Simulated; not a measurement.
# Ca3GeS (model structure): what the settings do to the optical spectrum, part 2 of 2

Aim: to see which settings the spectrum of Ca3GeS (model structure) depends on, and what each costs. The cell was made here by substitution or stacking, whether or not such a phase is known. It was built so: All O replaced by S and Sn replaced by Ge in the Pm-3m structure of Ca3SnO.

DFT, PBE, plane-wave PAW, default files, scalar-relativistic, independent-particle optical response without local fields.

So far. Step 4 (Sum at the mesh points, 8×8×8): The Drude plasma energy along the first axis goes from 0.324 to 0.183 eV and the centre of weight of the strongest loss peak goes from 12.2 to 12.4 eV, in 19 % of the base run's time. Step 5 (Norm-conserving files): The conductivity's main peak above 1 eV stays at 1.94 eV, the Drude plasma energy along the first axis hardly moves (0.3244 to 0.3248 eV) and the centre of weight of the strongest loss peak stays at 12.2 eV, at 1.7 times the base run's time.

## (6) All-electron LAPW

The same functional with all electrons and no frozen core.

This step: DFT, PBE, all-electron LAPW, scalar-relativistic, independent-particle optical response without local fields.

input.yaml reads:

```yaml
crystal:
  lattice:
    - [5.2560276687, 0.0, 0.0]
    - [0.0, 5.2560276687, 0.0]
    - [0.0, 0.0, 5.2560276687]
  atoms:
    - { symbol: Ge, position: [0.0, 0.0, 0.0] }
    - { symbol: Ca, position: [0.5, 0.5, 0.0] }
    - { symbol: Ca, position: [0.5, 0.0, 0.5] }
    - { symbol: Ca, position: [0.0, 0.5, 0.5] }
    - { symbol: S, position: [0.5, 0.5, 0.5] }
kpoints:
  mp_grid: { grid: [6, 6, 6] }
scf:
  occupations: { method: fermi_dirac, width: 0.05 }
hamiltonian:
  xc: pbe
  pseudopotentials: { kind: all_electron, lapw: {} }
output:
  optics:
    e_range: [0, 22]
    de: 0.05
    sigma: 0.15
    drude_damping: 0.1
    nscf_kmesh: { grid: [8, 8, 8] }
    bands: { spectra_wanted_up_to: 22 }
```

On the command line:

```
$ dft run input.yaml --threads 4 --pin off --max-ram 8192MiB --backend cpu --events-out ev --progress --plain --runs-dir out
```

Numbers of over 12 decimals in the logs are rounded to 6 here.

Output:

```text
[...]
Crystal: 5 atoms, lattice volume = 145.202 Å³
Basis set: ecut = 228.232724 eV, 1141 PW (Γ), exchange–correlation at level 2
Bands: 51, of which v1, the nominal top of the filled ones, is band 42 counted from 1 (41 counted from 0)
[...]
k-points: 20 of 216
[...]
SCF 1 converged in 15 iterations: F = -123527.122641 eV  dr2 = 1.04e-12
[...]
SCF converged after 15 iterations
Free energy (F): -123527.122641 eV
[...]
Fermi energy:    7.625195 eV
[...]
(head of the table of spectra)
# intraband_term = drude
# n_periodic_directions = 3
[...]
# f_sum_interband_n_eff(xx yy zz) = 37.587858 37.587858 37.587858
# fermi_ev = 7.609299
# fermi_mp_grid = 8 8 8
# fermi_mp_shift = 0 0 0
# occupation_method = fermi_dirac
# smearing_width_ev = 5e-2
# intraband_participation_number = 23.263814 of 512 mesh points
# intraband_mesh_spread = 2.248861
# drude_damping_ev = 1e-1
[...]
# drude_plasma_energy_ev(xx yy zz) = 0.183343 0.183343 0.183343
[...]
# f_sum_intraband_n_eff(xx yy zz) = 0.003540 0.003540 0.003540
# f_sum_n_eff(xx yy zz) = 37.591432 37.591432 37.591432 of n_electrons = 84.000000
# n_bands = 137
# n_bands_set_by = photon_energy
# valid_up_to_ev = 32.800378
```

Wall time 43 s (4 threads of Intel Xeon Platinum 8488C (Sapphire Rapids), shared host); peak memory 1.1 GiB; 2.8 min of CPU time.

Numbers from this step:

| Property | Result |
| --- | --- |
| centre of weight of the strongest loss peak in the window | 12.43 eV |
| Drude plasma energy, first axis | 0.1833 eV |
| bands summed | 137 |
| spectra valid up to | 32.80 eV |
| electrons in the f-sum | 37.59 |

The sum runs over mesh points 0.15 Å⁻¹ apart with no interpolation, so peaks are partly noise of the mesh, and the Drude plasma energy, a sum over the Fermi surface, isn't converged.

The Im ε has structure finer than the step of the table below, so its rows give means over 1 eV, whole bins alone (the curve runs from 0.3 to 22 eV). Peaks (eV: height): base run 1.9: 21.5; all-electron LAPW 0.6: 23.8, 1.1: 19.5, 1.9: 22.6, 2.5: 17.3.

The runs together. Im ε against photon energy; means over each step:

```
photon energy (eV)  base run  all-electron LAPW
                 1      16.9               17.4
                 2      17.4               17.3
                 3      9.42               9.47
                 4      3.17               3.16
                 5      3.59               3.58
                 6      2.26               2.28
                 7      2.69               2.68
                 8      2.50               2.49
                 9      1.74               1.70
                10      1.04               1.08
                11     0.860              0.831
                12     0.441              0.501
                13     0.310              0.297
                14     0.429              0.425
                15     0.468              0.472
                16     0.323              0.325
                17     0.166              0.170
                18    0.0965             0.0942
                19    0.0600             0.0580
                20    0.0457             0.0456
                21    0.0383             0.0414
```

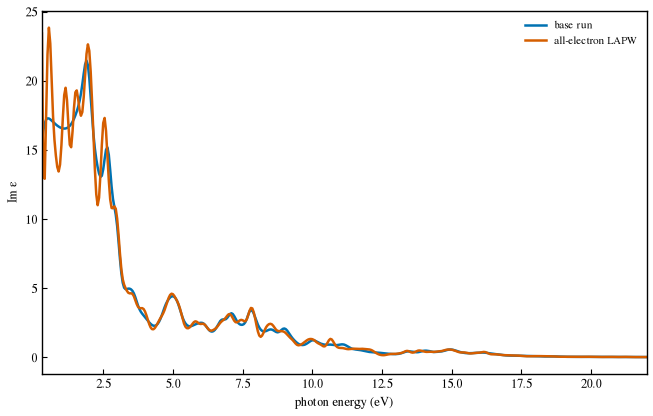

Im ε against photon energy.

The Drude plasma energy along the first axis goes from 0.324 to 0.183 eV and the centre of weight of the strongest loss peak goes from 12.2 to 12.4 eV, in 65 % of the base run's time. Part of this change is the error of a sum at mesh points without interpolation, not the method.

## (7) Cost and result

Times are for 4 threads of Intel Xeon Platinum 8488C (Sapphire Rapids), shared host. Results by setting:

```
no.                                              run  Drude plasma energy, first axis (eV)  centre of weight of the strongest loss peak in the window (eV)     time  memory (GiB)
  1                                         spectrum                                0.3244                                                           12.19     66 s           2.0
  2  sum at the mesh points, 8×8×8 (k not converged)                                0.1834                                                           12.42     12 s          0.84
  3                            norm-conserving files                                0.3248                                                           12.15  1.8 min           3.0
  4              all-electron LAPW (k not converged)                                0.1833                                                           12.43     43 s           1.1
```

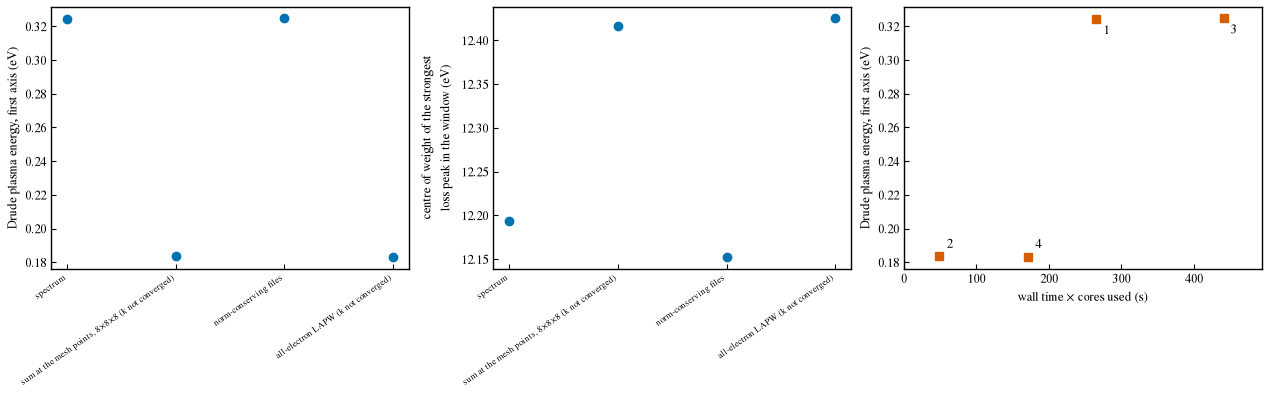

The series as plots; the last panel sets the first result against cost, with the runs numbered as in the table.

## (8) What came out

```json
{
  "main peak of the optical conductivity above 1 eV, first axis": "1.94 eV",
  "Drude plasma energy, first axis": "0.324 eV",
  "centre of weight of the strongest loss peak in the window, first axis": "12.2 eV"
}
```

What this shows: The Drude plasma energy along the first axis moves most in “all-electron LAPW” (-43 %, partly through the sum over k) and “sum at the mesh points, 8×8×8” (-43 %). It changes by under 1 % in “norm-conserving files”. Along x the bare Drude plasma energy is 0.3 eV; Re ε first rises through zero at 2.43 eV, higher, since interband strength adds to the carriers'. Im ε is 13 there, so the loss peak at that energy is weak. Across the runs of step 7 the Drude plasma energy, first axis runs from 0.183 eV (all-electron LAPW (k not converged)) to 0.325 eV (norm-conserving files), while the wall time spans a factor of 9.0. In the base run ε includes the program's bounded estimate of what the bands above those summed add. The carriers' damping of 0.1 eV is typed, not computed; at 0.8 eV the carriers give 0 % of Im ε along the first axis; the rest comes from the sum over bands, which at low energy also holds close bands and the noise of the mesh. The cell grew by 20 % in the relaxation, which can come from the guessed start or, where layers or molecules are weakly bound, from the missing dispersion term; a larger cell lowers ε. The gap is so small that the smearing puts carriers across it; at a true gap they would be absent, and excitons are missing too. The Fermi-Dirac width of 0.05 eV acts as an electron temperature of 580 K in the carriers' term.

[Logs are printed without paths, hosts, clocks, repeated set-up lines and the standing remarks that a program may print on its own settings, such as how far it seeks lower states.]

[Hosts, paths, dates, database ids (printed as entryN), source tags and the programs' standing remarks are cut or masked in the printed files.]
